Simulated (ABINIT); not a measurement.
# A GW run on GaP (P6_3mc) in ABINIT, with inputs changed

Aim: change inputs of a GW run on GaP (P6_3mc) and see what moves.

Program: ABINIT 10.8.3. Level of theory: LDA and many-body steps on it, plane waves. Results are calculated unless marked as measured.

### 1. Set-up

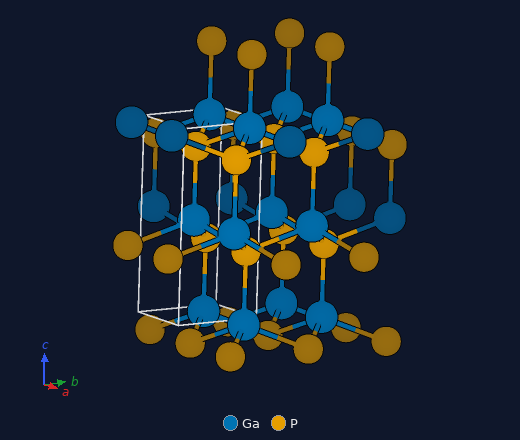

The starting structure, seen slightly off an axis (gallium blue, phosphorus orange). 2×2×1 cells are drawn. Some periodic images of atoms are drawn too.

Structure file:

```cif
data_structure
_symmetry_space_group_name_H-M 'P6_3mc'
_symmetry_Int_Tables_number 186
_cell_length_a 3.8417
_cell_length_b 3.8417
_cell_length_c 6.3329
_cell_angle_alpha 90.000
_cell_angle_beta 90.000
_cell_angle_gamma 120.000
_cell_volume 80.94
loop_
_atom_site_label
_atom_site_type_symbol
_atom_site_symmetry_multiplicity
_atom_site_Wyckoff_symbol
_atom_site_fract_x
_atom_site_fract_y
_atom_site_fract_z
_atom_site_occupancy
Ga1 Ga 2 b 0.66667 0.33333 0.50005 1
P1 P 2 b 0.66667 0.33333 0.87395 1
```

The cell and positions are those that the Materials Project relaxed with its own functionals (PBE, PBE+U or r2SCAN), kept fixed. This is not the form that GaP usually takes at ambient conditions.

### 2. Screening, 3×3×2 mesh, 138 bands, screening to 152.4 eV

This step: ABINIT 10.8.3; RPA screening on LDA, plane waves, norm-conserving pseudopotentials.

The RPA dielectric matrix is built and inverted for each q.

Input file run.abi:

```
acell 3*1.0 Angstrom
rprim 
  3.841718884622 -0.000000000005 0.000000000000
  -1.920859442307 3.327026148284 0.000000000000
  0.000000000000 0.000000000000 6.332932730000
ntypat 2
znucl 31 15
natom 4
typat 1 1 2 2
xred 
  0.666666666667 0.333333333333 0.500054490000
  0.333333333333 0.666666666667 0.000054490000
  0.666666666667 0.333333333333 0.873945510000
  0.333333333333 0.666666666667 0.373945510000
pp_dirpath "pseudos"
pseudos "Ga.upf, P.upf"
ecut 45
ngkpt 3 3 2
nshiftk 1
shiftk 0 0 0
kptopt 1
chksymbreak 0
istwfk *1
occopt 1
irdwfk 1
optdriver 3
nband 138
ecuteps 5.6
inclvkb 2
awtr 1
symchi 1
indata_prefix "in"
outdata_prefix "out"
tmpdata_prefix "tmp"
```

Command:

```console
> OMP_NUM_THREADS=1 mpirun -n 8 abinit run.abi > log
```

The program printed:

```text
.Version 10.8.3 of ABINIT. v10.8.2 released Aug 2026.

 Symmetries : space group P6_3 m c (#186); Bravais hP (primitive hexag.)
[... echo of the input left out ...]
== DATASET  1 ==================================================================
-   mpi_nproc: 8, omp_nthreads: 1 (-1 if OMP is not activated)

--- !DatasetInfo
iteration_state: {dtset: 1, }
dimensions: {natom: 4, nkpt: 6, mband: 138, nsppol: 1, nspinor: 1, nspden: 1, mpw: 7893, }
cutoff_energies: {ecut:  45.0, pawecutdg:  -1.0, }
electrons: {nelect:   5.20000000E+01, charge:   0.00000000E+00, occopt:   1.00000000E+00, tsmear:   1.00000000E-02, }

 SCREENING: Calculation of the susceptibility and dielectric matrices

 Based on a program developped by R.W. Godby, V. Olevano, G. Onida, and L. Reining.
 Incorporated in ABINIT by V. Olevano, G.-M. Rignanese, and M. Torrent.
.Using double precision arithmetic ; gwpc =  8

[... cell and pseudopotentials left out ...]
--------------------------------------------------------------------------------

 ==== K-mesh for the wavefunctions ====
 Number of points in the irreducible wedge :     6
[... list of points left out ...]
 Together with 12 symmetry operations and time-reversal symmetry
 yields    18 points in the full Brillouin Zone.

 ==== Q-mesh for the screening function ====
 Number of points in the irreducible wedge :     6
[... list of points left out ...]
 Together with 12 symmetry operations and time-reversal symmetry
 yields    18 points in the full Brillouin Zone.

 setmesh: FFT mesh size selected  =    25x   25x   50
          total number of points  =        31250

 vcoul_init : cutoff-mode = AUXILIARY_FUNCTION
 q-points for optical limit:   1
     1)      0.000010    0.000020    0.000030

- screening: taking advantage of time-reversal symmetry
- Maximum band index for partially occupied states nbvw = 26
- Remaining bands to be divided among processors   nbcw = 112
- Number of bands treated by each node ~14

 Number of electrons calculated from density =   52.0000; Expected =   52.0000
 average of density, n =  0.095196
 r_s =    1.3586
 omega_plasma =   29.7622 [eV]

 calculating chi0 at frequencies [eV] :
  1    0.000000E+00    0.000000E+00
  2    0.000000E+00    2.976224E+01

--------------------------------------------------------------------------------
  q-point number  1        q = ( 0.000000, 0.000000, 0.000000) [r.l.u.]
--------------------------------------------------------------------------------
[... chi0 elements left out ...]
 For q-point:  0.000010 0.000020 0.000030
  dielectric constant =  21.6333
  dielectric constant without local fields =  23.6218

  Average fulfillment of the sum rule on Im[epsilon] for q-point    1 :     38.22  [%]
[... wings left out ...]
  q-point number  2        q = ( 0.333333, 0.000000, 0.000000) [r.l.u.]
--------------------------------------------------------------------------------
[... chi0 elements left out ...]
  Average fulfillment of the sum rule on Im[epsilon] for q-point    2 :     40.45  [%]

 [... 4 further q-points ...]
```

Elapsed: 38 s, on 8 MPI ranks of Intel Xeon Platinum 8488C (Sapphire Rapids), shared host; peak memory 2.1 GiB; 4.9 min of CPU time.

This step gave:

* ε∞ with local fields, on this mesh, along the program's q direction: 21.63
* the same without local fields: 23.62
* plasma frequency: 29.76 eV
* plane waves in the screening matrix: 337

Local fields lower ε∞ by 8 %. On a Γ-centred mesh this coarse the value itself is usually too large, while a short band sum pulls it down.

### 3. Base

The self-energy is evaluated for the states that the input lists, and the levels follow from it, in one-shot runs by the linearised quasiparticle equation.

This step: G0W0 on LDA, plane waves, norm-conserving pseudopotentials.

Edit run.abi of step 2 so:

```diff
@@ -25,8 +25,15 @@
 irdwfk 1
-optdriver 3
+optdriver 4
 nband 138
+gwcalctyp 0
+ecutsigx 45
+symsigma 1
+nkptgw 1
+kptgw 
+  0.0000000000 0.0000000000 0.0000000000
+bdgw 
+  25 28
 ecuteps 5.6
-inclvkb 2
-awtr 1
-symchi 1
+irdscr 1
+ppmodel 1
 indata_prefix "in"
```

The program printed:

```text
.Version 10.8.3 of ABINIT. v10.8.2 released Aug 2026.

 Symmetries : space group P6_3 m c (#186); Bravais hP (primitive hexag.)
[... echo of the input left out ...]
== DATASET  1 ==================================================================
-   mpi_nproc: 8, omp_nthreads: 1 (-1 if OMP is not activated)

--- !DatasetInfo
iteration_state: {dtset: 1, }
dimensions: {natom: 4, nkpt: 6, mband: 138, nsppol: 1, nspinor: 1, nspden: 1, mpw: 7893, }
cutoff_energies: {ecut:  45.0, pawecutdg:  -1.0, }
electrons: {nelect:   5.20000000E+01, charge:   0.00000000E+00, occopt:   1.00000000E+00, tsmear:   1.00000000E-02, }

 SIGMA: Calculation of the GW corrections

 Based on a program developped by R.W. Godby, V. Olevano, G. Onida, and L. Reining.
 Incorporated in ABINIT by V. Olevano, G.-M. Rignanese, and M. Torrent.
.Using double precision arithmetic ; gwpc =  8

[... cell and pseudopotentials left out ...]
--------------------------------------------------------------------------------

 ==== K-mesh for the wavefunctions ====
 Number of points in the irreducible wedge :     6
[... list of points left out ...]
 Together with 12 symmetry operations and time-reversal symmetry
 yields    18 points in the full Brillouin Zone.

 ==== Q-mesh for screening function ====
 Number of points in the irreducible wedge :     6
[... list of points left out ...]
 Together with 12 symmetry operations and time-reversal symmetry
 yields    18 points in the full Brillouin Zone.

 vcoul_init : cutoff-mode = AUXILIARY_FUNCTION
 q-points for optical limit:   1
     1)      0.000010    0.000020    0.000030
 setmesh: FFT mesh size selected  =    45x   45x   80
          total number of points  =       162000

 Number of electrons calculated from density =   52.0000; Expected =   52.0000
 average of density, n =  0.095196
 r_s =    1.3586
 omega_plasma =   29.7622 [eV]

 === KS Band Gaps ===
  >>>> For spin  1
   Minimum direct gap =   1.1884 [eV], located at k-point      :   0.0000  0.0000  0.0000
   Fundamental gap    =   1.1884 [eV], Top of valence bands at :   0.0000  0.0000  0.0000
                                       Bottom of conduction at :   0.0000  0.0000  0.0000
 SIGMA fundamental parameters:
 PLASMON POLE MODEL  1
 number of plane-waves for SigmaX                 7825
 number of plane-waves for SigmaC and W            337
 number of plane-waves for wavefunctions          7825
 number of bands                                   138
 number of independent spin polarizations            1
 number of spinorial components                      1
 number of k-points in IBZ                           6
 number of q-points in IBZ                           6
 number of symmetry operations                      12
 number of k-points in BZ                           18
 number of q-points in BZ                           18
 number of frequencies for dSigma/dE                 9
 frequency step for dSigma/dE [eV]                0.25
 number of omega for Sigma on real axis              0
 max omega for Sigma on real axis  [eV]           0.00
 zcut for avoiding poles [eV]                     0.10

 EPSILON^-1 parameters (SCR file):
 dimension of the eps^-1 matrix on file            337
 dimension of the eps^-1 matrix used               337
 number of plane-waves for wavefunctions          7825
 number of bands                                   138
 number of q-points in IBZ                           6
 number of frequencies                               2
 number of real frequencies                          1
 number of imag frequencies                          1

 matrix elements of self-energy operator (all in [eV])

 Perturbative Calculation

--- !SelfEnergy_ee
iteration_state: {dtset: 1, }
kpoint     : [   0.000,    0.000,    0.000, ]
spin       : 1
KS_gap     :    1.188
QP_gap     :    2.199
Delta_QP_KS:    1.010
data: !SigmaeeData |
     Band     E0 <VxcDFT>   SigX SigC(E0)      Z dSigC/dE  Sig(E)    E-E0       E
       25   5.178 -13.249 -15.208   1.462   0.782  -0.279 -13.637  -0.388   4.790
       26   5.178 -13.249 -15.208   1.462   0.782  -0.279 -13.637  -0.388   4.790
       27   6.366 -12.238  -7.446  -4.012   0.797  -0.254 -11.616   0.622   6.988
       28   6.783 -13.132  -8.164  -4.090   0.790  -0.266 -12.439   0.693   7.476

== END DATASET(S) ==============================================================
================================================================================

 -outvars: echo values of variables after computation  --------
           etotal      0.0000000000E+00
            nband         138
             nkpt           6
          spgroup         186
 [... the other variables as echoed above ...]

 Calculation completed.
```

Run time: 8.2 s. Hardware: 8 MPI ranks; peak memory 1.5 GiB; 60 s of CPU time.

This step gave:

```
G0W0 gap on the points computed              : 2.198 eV
starting gap on the mesh                     : 1.189 eV
k of the valence top                         : 0, 0, 0
k of the conduction bottom                   : 0, 0, 0
Z at the valence top                         : 0.782
Z at the conduction bottom                   : 0.797
least direct G0W0 gap on the computed points : 2.198 eV
```

The gap on the mesh goes from 1.19 eV to 2.20 eV, a correction of +1.01 eV.

### 4. Coulomb singularity

Edit run.abi of step 3 so:

```diff
@@ -38,2 +38,3 @@
 ppmodel 1
+gw_icutcoul 7
 indata_prefix "in"
```

The program printed:

```text
.Version 10.8.3 of ABINIT. v10.8.2 released Aug 2026.

 Symmetries : space group P6_3 m c (#186); Bravais hP (primitive hexag.)
[... echo of the input left out ...]
== DATASET  1 ==================================================================
-   mpi_nproc: 8, omp_nthreads: 1 (-1 if OMP is not activated)

--- !DatasetInfo
iteration_state: {dtset: 1, }
dimensions: {natom: 4, nkpt: 6, mband: 138, nsppol: 1, nspinor: 1, nspden: 1, mpw: 7893, }
cutoff_energies: {ecut:  45.0, pawecutdg:  -1.0, }
electrons: {nelect:   5.20000000E+01, charge:   0.00000000E+00, occopt:   1.00000000E+00, tsmear:   1.00000000E-02, }

 SIGMA: Calculation of the GW corrections

 Based on a program developped by R.W. Godby, V. Olevano, G. Onida, and L. Reining.
 Incorporated in ABINIT by V. Olevano, G.-M. Rignanese, and M. Torrent.
.Using double precision arithmetic ; gwpc =  8

[... cell and pseudopotentials left out ...]
--------------------------------------------------------------------------------

 ==== K-mesh for the wavefunctions ====
 Number of points in the irreducible wedge :     6
[... list of points left out ...]
 Together with 12 symmetry operations and time-reversal symmetry
 yields    18 points in the full Brillouin Zone.

 ==== Q-mesh for screening function ====
 Number of points in the irreducible wedge :     6
[... list of points left out ...]
 Together with 12 symmetry operations and time-reversal symmetry
 yields    18 points in the full Brillouin Zone.

 vcoul_init : cutoff-mode = AUX_GB
 q-points for optical limit:   1
     1)      0.000010    0.000020    0.000030
 setmesh: FFT mesh size selected  =    45x   45x   80
          total number of points  =       162000

 Number of electrons calculated from density =   52.0000; Expected =   52.0000
[...]
number of k-points in IBZ                           6
 number of q-points in IBZ                           6
 number of symmetry operations                      12
 number of k-points in BZ                           18
 number of q-points in BZ                           18
 number of frequencies for dSigma/dE                 9
 frequency step for dSigma/dE [eV]                0.25
 number of omega for Sigma on real axis              0
 max omega for Sigma on real axis  [eV]           0.00
 zcut for avoiding poles [eV]                     0.10

 EPSILON^-1 parameters (SCR file):
 dimension of the eps^-1 matrix on file            337
 dimension of the eps^-1 matrix used               337
 number of plane-waves for wavefunctions          7825
 number of bands                                   138
 number of q-points in IBZ                           6
 number of frequencies                               2
 number of real frequencies                          1
 number of imag frequencies                          1

 matrix elements of self-energy operator (all in [eV])

 Perturbative Calculation

--- !SelfEnergy_ee
iteration_state: {dtset: 1, }
kpoint     : [   0.000,    0.000,    0.000, ]
spin       : 1
KS_gap     :    1.188
QP_gap     :    2.201
Delta_QP_KS:    1.012
data: !SigmaeeData |
     Band     E0 <VxcDFT>   SigX SigC(E0)      Z dSigC/dE  Sig(E)    E-E0       E
       25   5.178 -13.249 -15.444   1.575   0.778  -0.285 -13.732  -0.482   4.696
       26   5.178 -13.249 -15.444   1.575   0.778  -0.285 -13.732  -0.482   4.696
       27   6.366 -12.238  -7.446  -4.124   0.794  -0.260 -11.708   0.530   6.896
       28   6.783 -13.132  -8.164  -4.203   0.786  -0.272 -12.531   0.601   7.384

== END DATASET(S) ==============================================================
================================================================================

 -outvars: echo values of variables after computation  --------
           etotal      0.0000000000E+00
            nband         138
             nkpt           6
          spgroup         186
 [... the other variables as echoed above ...]

 Calculation completed.
```

Elapsed: 51 s, on 8 MPI ranks; peak memory 1.9 GiB; 1.8 min of CPU time.

Numbers from this step:

- G0W0 gap on the points computed: 2.2 eV
- starting gap on the mesh: 1.189 eV
- k of the valence top: 0, 0, 0
- k of the conduction bottom: 0, 0, 0
- Z at the valence top: 0.778
- Z at the conduction bottom: 0.794
- least direct G0W0 gap on the computed points: 2.2 eV

Against G0W0 in ABINIT (3×3×2 mesh, 138 bands, screening to 152.4 eV, Godby-Needs plasmon pole), the gap moves by +0.002 eV.

### 5. The runs together

Times are wall times on 8 MPI ranks of Intel Xeon Platinum 8488C (Sapphire Rapids), shared host, good to a factor of about two. A run's time includes the screening step that it read.

```
                run   mesh  bands  screening cutoff (eV)  DFT gap (eV)  gap on the mesh (eV)  direct (eV)  ε∞ used  time
               base  3×3×2    138                  152.4         1.189                 2.198        2.198    21.63  46 s
Coulomb singularity  3×3×2    138                  152.4         1.189                 2.200        2.200    21.63  89 s
```

### 6. Outcome

```json
{
 "base": "2.198 eV",
 "Coulomb singularity": "2.200 eV",
 "known limits": "not at the basis limit; no spin-orbit coupling; coarse k mesh"
}
```

Coulomb singularity: +0.002 eV against base (keys changed: gw_icutcoul). Bands and cutoff are finite, so the gap is not at the basis limit. The miss can reach some tenths of an eV and take either sign; the mesh is an error of its own. In the G0W0 runs levels were corrected at 1 k point alone, so a gap called «on the mesh» is the least over those, and an edge elsewhere would be missed. The 3×3×2 mesh is coarse for this cell, which bears on the long-range parts of exchange and screening. The many-body steps are scalar-relativistic: spin-orbit coupling is not in them.

[Paths, hosts, dates, memory and timing lines, banners, echoed tables and standing remarks are left out of the program output.]

[Logs are printed without paths, hosts, clocks, repeated set-up lines and the standing remarks that a program may print on its own settings, such as how far it seeks lower states.]

[Runs of the session that timed out or met a known fault of the program may be left out.]

[Hosts, paths, dates, database ids (printed as entryN), source tags and the programs' standing remarks are cut or masked in the printed files.]

[G0W0 gaps are taken among the corrected bands and points alone; a level outside them can change the order at an edge.]

[Where the unnamed code stands beside ABINIT at settings called matched, ABINIT's density can come from a denser mesh and the files from another edition; pairs whose starting gaps differed by over 0.03 eV were left out, so agreement reads better than it is.]
